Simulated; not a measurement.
# The band structure of ZnCdS₂ by LDA and PBEsol

ZnCdS₂, tetragonal, space group P4̄m2 (No. 115), with a = 3.928 Å and c = 5.654 Å. The same cell and path were run with LDA and PBEsol. Each set has its zero at its own valence-band top.

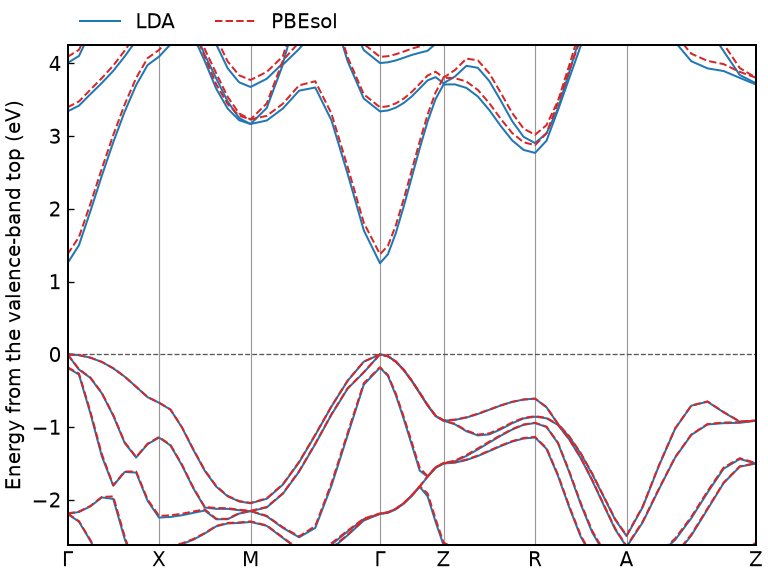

```
functional  gap on the path (eV)  smallest vertical gap (eV)  valence top  conduction bottom
       LDA                  1.25                        1.25            Γ                  Γ
    PBEsol                  1.38                        1.38            Γ                  Γ
```

PBEsol gives the widest gap on this path, 1.38 eV, and LDA the narrowest, 1.25 eV: 0.13 eV apart. Both band edges stay at the same points. Spin–orbit coupling isn't included. Whether ZnCdS₂ takes this structure at room conditions isn't tested here.

Values given without a source come from calculations.

Run times and hardware (ZnCdS2, 4 atoms, k-mesh 8×8×6, cutoff 420 eV), all on 2 threads of Arm Neoverse V2, shared host:

| run | level | dense mesh | wall time |
| --- | --- | --- | --- |
| cell relaxation | PBEsol | – | 25 s |
| SCF, dense-mesh levels and bands, from a saved state | PBEsol | 14×14×10 | 35 s |
| SCF | LDA | – | 7.7 s |
| SCF, dense-mesh levels and bands, from a saved state | LDA | 14×14×10 | 31 s |
